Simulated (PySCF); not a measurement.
**NH3 (SMILES N): B3LYP/6-31G(d) (spherical functions)**

What is the energy change on altering one bond length of NH3 at B3LYP/6-31G* (spherical functions)? 

The calculation is run with PySCF 2.14.0.

3 further runs of the same task are left out: 3 set aside as unsound or not needed.

**Measured values to compare with.**

NIST CCCBDB quotes, for the gas: dipole moment 1.47 D.

How close the calculation comes is told below.

## (1) The molecule

The species is NH3 (4 atoms), meant as a singlet with charge 0. As SMILES, `N`. Geometry: relaxed at PBE0-D4/def2-TZVP.

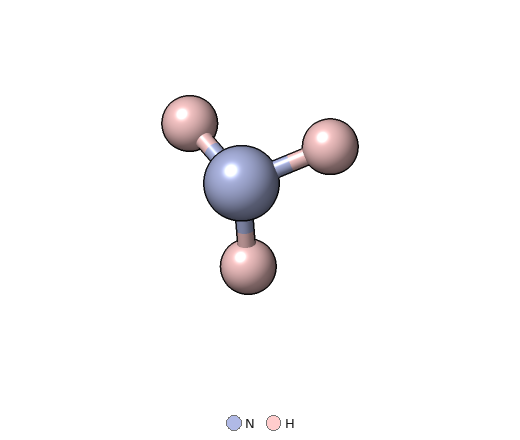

The structure, seen from a chosen angle (nitrogen light blue, hydrogen pink).

## (2) The energy at B3LYP/6-31G(d) (spherical functions)

run.py

```python
from pyscf import gto, dft

mol = gto.M(
    atom='''
N     -0.132111     0.471430     0.209627
H      0.926854    -0.570357     1.415745
H     -1.677094    -0.570584    -0.224707
H      0.882351     0.669492    -1.400665
''',
    basis='6-31g*',
    verbose=3,
    unit='bohr',
    max_memory=1860,
)

mf = dft.RKS(mol)
mf.xc = 'b3lyp'
mf.grids.level = 5
mf.conv_tol = 1e-10
mf.kernel()
if not mf.converged:
    mf = mf.newton().run(mf.mo_coeff, mf.mo_occ)

energy = mf.e_tot
print('E = %.10f Eh' % energy)
```

Started as:

```console
$ OMP_NUM_THREADS=1 python run.py
```

The log of the run:

```text
converged SCF energy = -56.5465525663234
E = -56.5465525663 Eh
```

It took 1.4 s on 1 thread of Arm Neoverse V2, shared host; peak memory 0.18 GiB.

## (3) The distorted shape

job.py

```python
from pyscf import gto, dft

mol = gto.M(
    atom='''
N     -0.639387     0.372389     1.014845
H      0.419578    -0.669398     2.220963
H     -2.184370    -0.669624     0.580511
H      0.882351     0.669492    -1.400665
''',
    verbose=3,
    spin=0,
    basis='6-31g*',
    unit='bohr',
    max_memory=1860,
)

mf = dft.RKS(mol)
mf.xc = 'b3lyp'
mf.conv_tol = 1e-10
mf.grids.level = 5
mf.kernel()
if not mf.converged:
    mf = mf.newton().run(mf.mo_coeff, mf.mo_occ)

e_final = mf.e_tot
print('Final energy', e_final)
```

Started as:

```console
$ OMP_NUM_THREADS=1 python job.py
```

The log of the run:

```text
converged SCF energy = -56.465963615124
Final energy -56.46596361512398
```

It took 1.6 s on 1 thread of Arm Neoverse V2, shared host; peak memory 0.18 GiB.

## (4) Summary of results

Level: B3LYP/6-31G* (spherical functions).

| quantity | value |
| --- | --- |
| first shape: total energy | -56.54655 Eh |
| first shape: dipole moment | 1.84 D |
| first shape: HOMO energy | -6.76 eV |
| first shape: LUMO energy | 2.25 eV |
| first shape: HOMO–LUMO gap | 9.01 eV |
| distorted shape: total energy | -56.46596 Eh |
| distorted shape: dipole moment | 1.77 D |
| distorted shape: HOMO energy | -6.86 eV |
| distorted shape: LUMO energy | -0.73 eV |
| distorted shape: HOMO–LUMO gap | 6.12 eV |
| energy change with the N1–H4 bond stretched from 1.013 to 1.519 Å | 2.193 eV |

With the N1–H4 bond stretched from 1.013 to 1.519 Å the energy rises by 2.19 eV (51 kcal/mol). The first shape isn't relaxed at this level, so the change isn't measured from a minimum. The measured dipole moment is 1.47 D (NIST CCCBDB); the computed value is 0.37 D (25 %) too high. Mulliken charges (distorted shape) run from -0.78 on N1 to +0.31 on H2; they depend strongly on the basis.
